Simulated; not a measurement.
# TlBr: from ε₂ to the dielectric constant ε∞

TlBr, cubic, space group Pm3̄m (No. 221), a = 3.980 Å. The program computed the response with PBE, for independent particles, on a mesh of 12 × 12 × 12 k-points, with Gaussian lines of 0.25 eV full width.

All transitions between bands add to the electrons' share of the dielectric constant, ε∞, each weighted by the inverse of its energy.

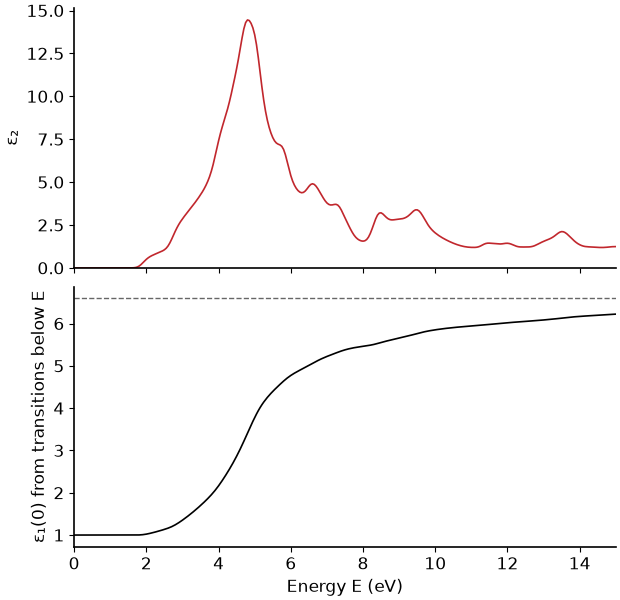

The lower curve adds up the transitions by ε₁(0) = 1 + (2/π) ∫ ε₂(E)/E dE, from zero to the energy on the axis. The dashed line marks where the run's own curve of ε₁ starts, 6.59. Half of what exceeds 1 is reached at 5.0 eV; transitions above 8 eV add 1.13. The integral ends at 6.22, so a small part comes from transitions beyond the plot. Weighted with E instead of 1/E, the same integral counts electrons: up to 15 eV it comes to 9.0 electrons for each TlBr.

Local fields, left out here, as a rule lower ε∞. The attraction between electron and hole is left out; it would move strength to lower energies. Two errors of the gap work against each other: PBE as a rule makes it too small, and leaving out spin–orbit coupling, which is sizeable for Tl, as a rule makes it too large.

Run time: 7 s on 4 threads of Arm Neoverse V2, shared host (SCF and optical response, PBE, TlBr, 2 atoms, k-mesh 6×6×6, cutoff 420 eV, dense mesh 12×12×12).
